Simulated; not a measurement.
## Run report: MgPd, single-point calculation

The run: single-point calculation of MgPd (2 atoms in the cell). Method and program: DFT PBEsol, scalar-relativistic, plane waves, PAW, no spin polarisation.

The structure derives from an entry of the Crystallography Open Database. It belongs to a series of runs on one base structure; here: strain -0.025 along x and y, +0.000 along z, atoms carried along.

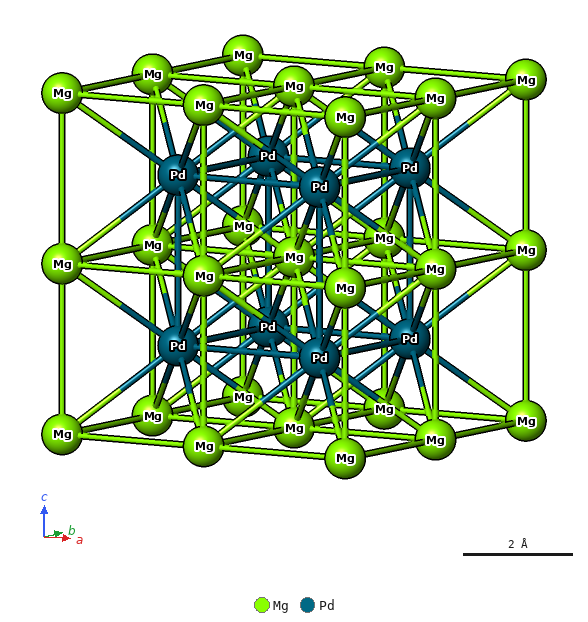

The structure (ball-and-stick view of the cell of the calculation, repeated 2 × 2 × 2, seen at an oblique angle). An atom can appear more than once, as a periodic image.

### Input file
```yaml
crystal:
  lattice:
    - [3.081, 0.0, 0.0]
    - [0.0, 3.081, 0.0]
    - [0.0, 0.0, 3.16]
  atoms:
    - { symbol: Mg, position: [0.0, 0.0, 0.0] }
    - { symbol: Pd, position: [0.5, 0.5, 0.5] }
basis:
  ecutwfc: 420
kpoints:
  mp_grid: { grid: [16, 16, 16] }
hamiltonian:
  xc: pbesol
scf:
  occupations: { method: gaussian, width: 0.15 }
output:
  forces: true
  stress: true
  eigenvalues: true
```

Machine: 1 thread of Arm Neoverse V2, 24 GiB of memory available, shared host.

Run as:
```bash
dft run input.yaml --threads 1 --pin off --max-ram 2560MiB --backend cpu --events-out ev --progress --plain --runs-dir out
```

### Log
```
Engine: dft, aarch64-unknown-linux-gnu
Pseudopotentials: kind: paw
Pseudopotential: Mg, paw, valence charge 10, recommended cutoff 420 eV (normal), Mg.paw
Pseudopotential: Pd, paw, valence charge 18, recommended cutoff 420 eV (normal), Pd.paw
Functional definition: PBEsol
  exchange = pbesol_x
  correlation = pbesol_c
Crystal: 2 atoms, lattice volume = 29.996 Å³
Basis set: ecut = 420 eV, 595 PW (Γ), exchange–correlation on 48×48×48 points (8 copies of the dense FFT grid, shifted against one another)
Bands: 18, of which v1, the nominal top of the filled ones, is band 14 counted from 1 (13 counted from 0)
Symmetry: 16 space group operations
Space group: P4/mmm (ITA 123), of the structure as read, at distance tolerance 3.1e-5 Å
k-points: 405 of 4096
Non-local potential: Mg, projectors of the file, l = 0: 3, l = 1: 2, l = 2: 1
Non-local potential: Pd, projectors of the file, l = 0: 2, l = 1: 2, l = 2: 2, l = 3: 1
PAW form: soft (Blöchl's): semilocal exchange-correlation on the pseudo side does not see the compensation charge
PAW frozen core: Mg, regenerated for the run's functional, and the local potential with it (the file was generated under x = pbe(κ = 0.804, μ = 0.2195149727645171), c = pbe(β = 0.06672455060314922))
PAW frozen core: Pd, regenerated for the run's functional, and the local potential with it (the file was generated under x = pbe(κ = 0.804, μ = 0.2195149727645171), c = pbe(β = 0.06672455060314922))
PAW one-centre angular grid: Mg, 110 points (default); XC on 64 Gauss nodes
PAW one-centre angular grid: Pd, 590 points (default); XC on 64 Gauss nodes
Initial density: superposition of atomic densities (neutral atoms: chi_scale 0, normalization atom), corrected by the library's trained network
Initial wavefunctions: pseudopotential atomic-orbital guess
Functional: x = pbesol(κ = 0.804, μ = 0.12345679012345678), c = pbesol(β = 0.046)
SCF iter   1: F=—  HF=-8820.097323 eV  |F-HF|=—  |Δ(HF+E_count)|=         —  Δρ=9.09e-3  dr2=2.52e-2  ethr=1.77e-3  ⟨swp⟩=5.0  Hψ=33994  notcnv=0
preconditioner: auto → none  [metal: Δε(μ)=0.025 eV  Ē_g=9.605 eV  σ=0.150 eV  W_gap=0.09  n_scr=6 (ndim 8)  ℏωp=23.5 eV  f_vac=0.000  D(μ)=0.73/eV (n_scr^D=6)  sad-step TF]
SCF iter   2: F=—  HF=-8820.093153 eV  |F-HF|=—  |Δ(HF+E_count)|=   4.17e-3  Δρ=4.49e-3  dr2=6.98e-3  ethr=9.02e-5  ⟨swp⟩=1.0  Hψ=10630  notcnv=0
SCF iter   3: F=—  HF=-8820.091649 eV  |F-HF|=—  |Δ(HF+E_count)|=   1.50e-3  Δρ=4.20e-4  dr2=4.49e-5  ethr=2.49e-5  ⟨swp⟩=2.1  Hψ=8765  notcnv=0
SCF iter   4: F=—  HF=-8820.091639 eV  |F-HF|=—  |Δ(HF+E_count)|=   1.01e-5  Δρ=5.91e-5  dr2=5.11e-7  ethr=1.60e-7  ⟨swp⟩=2.4  Hψ=10644  notcnv=0
iter 5 did not close the SCF: its close was put off for the readings that it lacked (scf_convergence_deferred on its scf_iter line)
SCF iter   5: F=-8820.091639 eV  HF=-8820.091639 eV  |F-HF|=2.84e-8  |Δ(HF+E_count)|=   5.35e-8  Δρ=1.62e-5  dr2=4.78e-8  ethr=1.83e-9  ⟨swp⟩=2.0  Hψ=12594  notcnv=0
SCF iter   6: F=-8820.091639 eV  HF=-8820.091639 eV  |F-HF|=5.09e-11  |Δ(HF+E_count)|=   3.03e-9  Δρ=1.16e-6  dr2=1.50e-10  ethr=1.71e-10  ⟨swp⟩=2.1  Hψ=23255  notcnv=0
SCF 1 converged in 6 iterations: F = -8820.091639 eV  dr2 = 1.50e-10
  greatest PAW one-centre occupation: 1.000 electrons in one spin orbital (limit 2), on the Mg atom at site 0 (counted from 0), in its partial waves of l = 0
SCF converged after 6 iterations
Free energy (F): -8820.091639 eV
Harris-Foulkes:  -8820.091639 eV  (|F-HF|=5.09e-11)
Internal energy: -8820.083728 eV  (E = F + TS)
E sigma→0 (E₀):  -8820.087683 eV
Entropy (-TS):   -0.007911 eV (-3.956 meV/atom)
Fermi energy:    14.501594 eV
--- Per-component energies (eV) ---
  E_band       = -503.180074
  E_kinetic    = 593.535957
  E_local      = -3411.710308  (includes V_loc(G=0)·N_el)
  E_nonlocal   = 314.784131
  E_hartree    = 1303.501685
  E_xc         = -198.208050
  E_vxc        = -250.811386  (∫ρ·V_xc dr)
  E_paw        = -3965.866506  (= ΣΔE_a)
  E_vpaw       = -355.981637  (= ΣTr[D̂ρ^β])
  E_aug_tail   = 0.000183  (compensation charges beyond the density's cutoff)
  E_ewald      = -3456.482205
  E_core_change = 0.361386  (= ΣΔE_core)
  E_smearing   = -0.007911  (= −TS)
  E_closure    = -0.000000  (closes the sum)
  Σ components = -8820.091639   (vs F -8820.091639, Δ=0.00e0)
--- Forces (eV/Å), atoms counted from 1 ---
  atom   1  Mg    -0.00000000     0.00000000     0.00000000
  atom   2  Pd     0.00000000     0.00000000     0.00000000
  max |Σ_I F_I| component: 9.94e-29 eV/Å
--- Stress (GPa, compression-positive) ---
        3.712781       0.000000       0.000000
        0.000000       3.712781       0.000000
        0.000000       0.000000       4.031954
  P = ⅓ Tr σ = 3.8192 GPa (38.192 kbar)
--- Band table (eV; the first three rows and the last of 405) ---
  k-point 0: bands = ["-70.0419", "-60.0764", "-35.7843", "-35.7796", "-35.7796", "-27.0143", "-27.0143", "-27.0112", "6.5140", "10.1224", "10.1496", "12.2817", "12.2817", "12.3703", "21.1861", "21.9687", "21.9687", "24.4429"]
  k-point 1: bands = ["-70.0418", "-60.0763", "-35.7861", "-35.7794", "-35.7794", "-27.0143", "-27.0143", "-27.0121", "6.5798", "10.1352", "10.1759", "12.2499", "12.2499", "12.3737", "20.6277", "22.0581", "22.0581", "24.5494"]
  k-point 2: bands = ["-70.0415", "-60.0762", "-35.7913", "-35.7790", "-35.7790", "-27.0147", "-27.0143", "-27.0143", "6.7744", "10.1718", "10.2513", "12.1614", "12.1614", "12.3837", "19.4871", "22.3184", "22.3184", "24.3737"]
  k-point 404: bands = ["-70.0317", "-60.0718", "-35.8331", "-35.8331", "-35.8198", "-27.0393", "-27.0393", "-27.0290", "9.9445", "10.0042", "10.0042", "13.0648", "13.1688", "17.8627", "17.9090", "17.9090", "21.1161", "21.8153"]
```

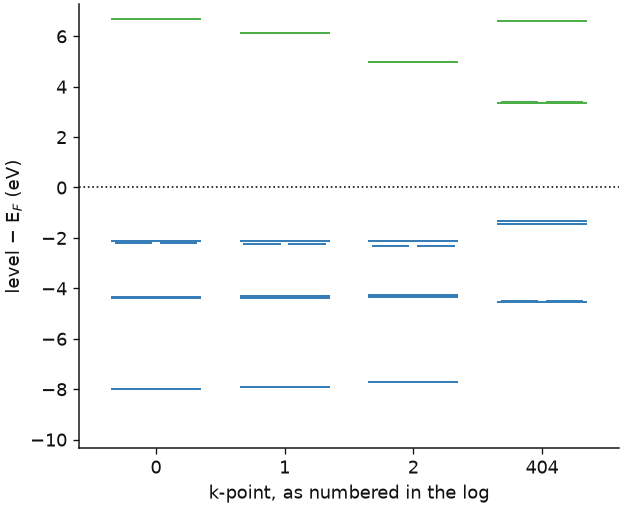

Kohn–Sham levels near the Fermi level (dotted) at the few k-points that the log prints; levels within 0.02 eV of each other stand side by side. The system is metallic on the full mesh.

### Key numbers

```json
{"quantity": "outcome", "value": "converged"}
{"quantity": "space group (tolerance 0.01 Å)", "value": "P4/mmm (123)"}
{"quantity": "electrons treated", "value": "28"}
{"quantity": "free energy", "value": "−8820.0916 eV"}
{"quantity": "Fermi energy", "value": "14.502 eV"}
{"quantity": "gap on the k-point mesh", "value": "none (metallic)"}
{"quantity": "pressure", "value": "3.82 GPa"}
{"quantity": "largest force (length of the vector)", "value": "under 0.001 eV/Å"}
{"quantity": "wall time", "value": "8.3 s"}
{"quantity": "peak memory", "value": "0.43 GiB"}
```
